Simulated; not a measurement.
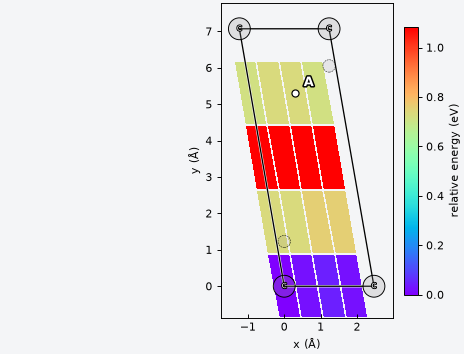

Si on a C(101) slab cut from the P6_3/mmc phase, its upper half relaxed before the scan (20 atoms of substrate and one adsorbate in a 2 × 1 cell). 
- Si is moved over the surface cell at a fixed height above a rigid substrate; the origin of the map has the adsorbate above C19; the height is held at 2.80 Å.
- Places are given modulo a cell vector. The map is drawn in real space over the plane of the surface.
- The scan uses a 4 × 4 grid.
- Places are given in fractions of the 1 × 1 surface cell.
- Energies: eV, counted from the lowest grid point.
- The runs have no spin polarisation, so an open-shell adsorbate far from the surface lies too high. At a fixed height the lowest place need not be the adsorption site.
- Computed with DFT PBE+D3(BJ), scalar-relativistic, plane waves, PAW. Settings: cutoff 420 eV, k-mesh 6×4×1, gaussian smearing 0.1 eV, no spin polarisation.

Drawn: one coloured cell a grid point, labelled circles for the atoms of the top layer and small ones for the second layer, the outline of one cell of the plane, the point A.

### Is A at rest? If not, where is it pushed?

A, at (2/4, 3/4) of the cell vectors, is not a stationary point. The computed force is 0.47 eV/Å in the plane, pointing up in the picture (components 0.02 and 0.47 eV/Å).

PAW datasets: the set soft_1.

Run time: the run behind this (21 atoms in its input) took 13 min of wall time on 4 threads of Intel Xeon Platinum 8488C (Sapphire Rapids). The command was `dft run input.yaml --threads 4 --pin off --max-ram 12288MiB --backend cpu --events-out ev --progress --plain --runs-dir out`. The host was shared with other jobs. The program was a development build.
